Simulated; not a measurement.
# Monte Carlo simulation of the spins in MnIr

MnIr, tetragonal, space group P4/mmm (No. 123); a = 2.726 Å and c = 3.643 Å. Classical Heisenberg spins (576 of them), simulated by Monte Carlo with exchange couplings computed with LDA.

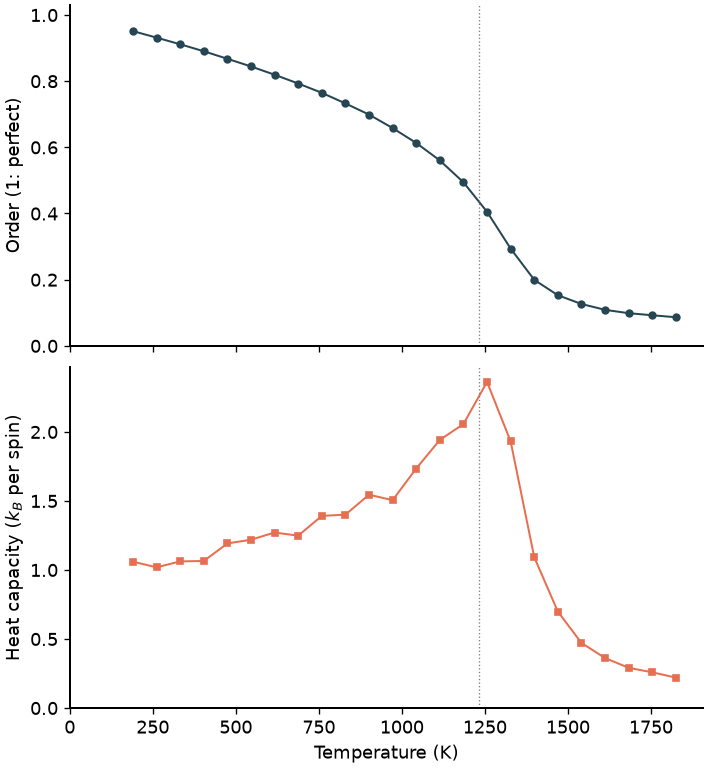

The heat capacity peaks near 1233 K, where the antiferromagnetic order breaks down. Mean-field theory with the same couplings puts the transition at 1597 K, about 30 % higher, because it leaves out the fluctuations of neighbouring spins. Couplings and temperature belong to the order that was computed; the real material may order differently. Above the peak a little order remains because the simulated piece of crystal is finite, and the scatter of the points is statistical. Towards low temperature the heat capacity tends to one k_B per spin, not to zero: the spins are classical vectors.

Run time: 46 min on 2 threads of Arm Neoverse V1, shared host (SCF, exchange couplings and bands, from a saved state, LDA, spin-polarised, MnIr, 4 atoms, k-mesh 6×12×10, cutoff 420 eV). The earlier runs whose files it reads are not counted.
